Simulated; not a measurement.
## Run report: CrH₂O₄, single-point calculation

- system: CrH₂O₄ (CrO2(OH)2)
- method: RKS r2SCAN-D4/def2-TZVPD

The geometry comes from this level: PBE-D4/def2-SVP.

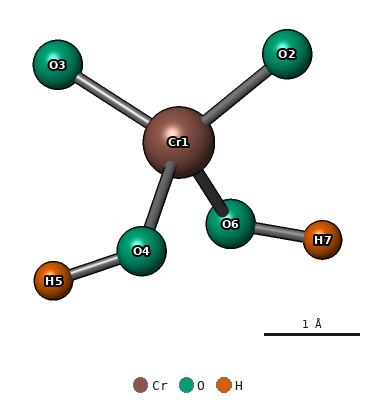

*The input geometry (ball-and-stick view, seen at a tilt; atoms are numbered from 1 in the order of the input). Sticks mark near contacts.*

Input:
```yaml
crystal:
  periodic: [false, false, false]
  atoms:
    - {symbol: Cr, position_ang: [0.294459, 0.081130, 0.247642]}
    - {symbol: O, position_ang: [0.170209, 0.030974, 1.806764]}
    - {symbol: O, position_ang: [1.734669, 0.494072, -0.204184]}
    - {symbol: O, position_ang: [-0.875738, 1.247333, -0.341652]}
    - {symbol: H, position_ang: [-0.609753, 1.675763, -1.182034]}
    - {symbol: O, position_ang: [-0.043104, -1.500490, -0.431260]}
    - {symbol: H, position_ang: [-0.670743, -2.028793, 0.104725]}
basis:
  gaussian: {orbitals: def2-TZVPD, initial_orbitals: start.molden}
hamiltonian: {xc: r2scan, dispersion: d4}
scf: {omitted_lower_state_checks: [starts]}
output: {orbitals: {seedname: orbitals}}
```

Machine: 4 threads of Arm Neoverse V1, 95 GiB of memory available, shared host.

Launch command:
```bash
dft run in.yaml --threads 4 --pin off --events-out ev --progress --plain --max-ram 3916MiB
```

The program's output:
```
Functional definition: r2SCAN
  name "r2SCAN"
  cite "Furness, Kaplan, Ning, Perdew & Sun, J. Phys. Chem. Lett. 11, 8208 (2020) doi:10.1021/acs.jpclett.0c02405"
  cite "Furness, Kaplan, Ning, Perdew & Sun, J. Phys. Chem. Lett. 11, 9248 (2020) doi:10.1021/acs.jpclett.0c03077"
  parent r2scan
  parameter k0 = 0.174
  parameter k1 = 0.065
  parameter a1 = 4.9479
  exchange = r2scan_x(k0 = k0, k1 = k1, a1 = a1)
  correlation = r2scan_c
these checks for a lower state are left out or cut short: starts
1280 factors; their error is unknown
mean field evaluation 1: about -36644.4533 eV, gradient 1.1e1 eV
mean field evaluation 2: about -36644.6346 eV, gradient 2.1e-1 eV
mean field evaluation 4: about -36644.6261 eV, gradient 4.4e-4 eV
mean field -36644.62605270 eV, -1346.6651688170 hartree, gradient 2.1e-5 eV, S^2 0.000000; 0 other end points of the search recorded, 0 dependent functions left out
reference -36644.62608093 eV, -1346.6651698544 hartree; 29, 29 occupied and 197, 197 virtual orbitals, 1280 factors
Total energy: -36644.66202111 eV, -1346.6664906319 hartree
Checks for a lower state left out: starts
```

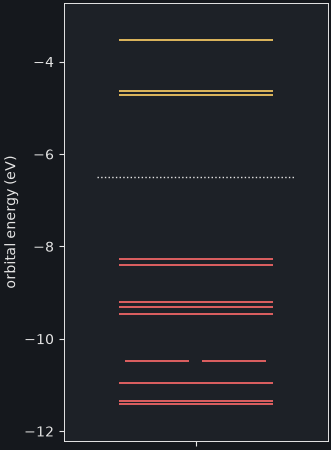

*Orbital energies near the frontier; the dotted line parts filled from empty levels, and levels within 0.02 eV of each other stand side by side.*

Highest filled −8.28 eV, lowest empty −4.72 eV, 3.56 eV apart.

Key numbers:

| quantity | value |
| --- | --- |
| outcome | converged |
| total energy | −36644.6620 eV |
| mean-field energy | −36644.6261 eV |
| dispersion energy | −0.0359 eV |
| SCF solution under orbital rotations | stable |
| HOMO | −8.28 eV |
| LUMO | −4.72 eV |
| wall time | 5.5 s (CPU time 19 s) |
| peak memory | 0.34 GiB |
